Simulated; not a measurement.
# Relaxation around a Si vacancy in Si₃N₄

A Si vacancy in Si₃N₄, a crystal with space group P6₃/m: charge state −2, in a supercell of 125 atoms. The atoms were relaxed with PBEsol.

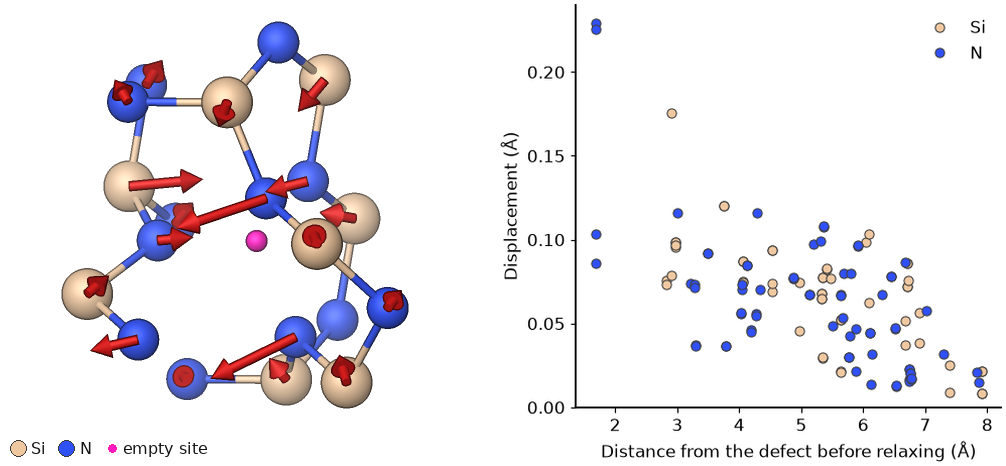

Left: the surroundings of the defect before relaxing, with arrows 7 times as long as the displacements. Right: how far each atom moves.

The nearest neighbours of the empty site are four N. Some of them move toward it and others away: N from 1.68–1.69 Å to 1.60–1.72 Å. Most of their motion is sideways: the closest two of them approach each other from 2.70 to 2.52 Å. The largest displacement is 0.23 Å; beyond 4.2 Å, half the shortest distance between a defect and its periodic image, no atom moves by more than 0.12 Å.

Cost of the run (relaxation of atoms, PBEsol, Si53N72, 125 atoms, charge -2, k-mesh 1×1×1, cutoff 420 eV): 9.6 min of wall time on 4 threads of Arm Neoverse V2, shared host.
